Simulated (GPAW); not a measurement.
Two runs on Ga2O3 (C2/m).

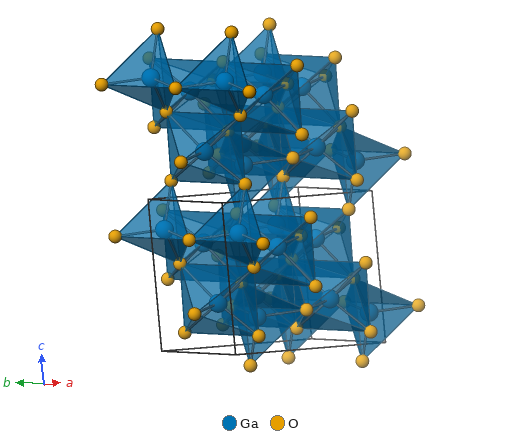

The structure (gallium blue, oxygen orange). 1×1×2 conventional cells are drawn. Some periodic images of atoms are drawn too.

```
Ga O
1.0
     6.10700   -1.51855    0.00000
     6.10700    1.51855    0.00000
    -1.38599    0.00000    5.63001
Ga O
4 6
Direct
  0.09050 0.09050 0.79460
  0.90950 0.90950 0.20540
  0.65866 0.65866 0.31402
  0.34134 0.34134 0.68598
  0.16450 0.16450 0.10980
  0.83550 0.83550 0.89020
  0.17330 0.17330 0.56320
  0.82670 0.82670 0.43680
  0.49590 0.49590 0.25660
  0.50410 0.50410 0.74340
```

The cell and positions come from the Crystallography Open Database and are kept as given unless a step says otherwise.

The first (GPAW, one-shot HSE06 on PBE, PAW, 4×4×4 mesh, static) moved the gap on the mesh from 2.43 eV to 4.17 eV.

Question: What gap does the second give (GPAW, G0W0 on PBE, PAW, 4×4×4 mesh, 163 bands, screening to 78 eV, Godby-Needs plasmon pole)?

4.36 eV, that is +0.20 eV from the first. The hybrid holds a fixed share of exchange, while G0W0 computes the screening of this system.

These stock PAW sets were not made for GW; the filled d or f shell of Ga lies in the frozen core, which bears on start and correction.

In the G0W0 run levels were corrected at 2 k points alone, so a gap called «on the mesh» is the least over those, and an edge elsewhere would be missed.

Measured cost of this study's runs, whether or not they are used above (GPAW, Ga2O3, 10 atoms, cutoff 600 eV), all on 4 MPI ranks of Intel Xeon Platinum 8259CL at 2.50GHz (Skylake/Cascade Lake), shared host:

| run | level | k-mesh | bands | screening cutoff | frequencies | wall time |
| --- | --- | --- | --- | --- | --- | --- |
| SCF | PBE | 8×8×4 | – | – | – | 2.6 min |
| states at fixed density | PBE | 4×4×4 | 361 | – | – | 5.2 min |
| G0W0 | PBE | 4×4×4 | 163 | 78 eV | plasmon pole | 21 min |
| hybrid levels | HSE06 on PBE | 4×4×4 | – | – | – | 19 s |

Each time is that of one step. Some steps read the files of earlier runs, which need not all be listed here.

[Paths, hosts, dates, memory and timing lines, banners, echoed tables and standing remarks are left out of the program output.]

[Logs are printed without paths, hosts, clocks, repeated set-up lines and the standing remarks that a program may print on its own settings, such as how far it seeks lower states.]

[Runs of the session that timed out or met a known fault of the program may be left out.]

[Hosts, paths, dates, database ids (printed as entryN), source tags and the programs' standing remarks are cut or masked in the printed files.]
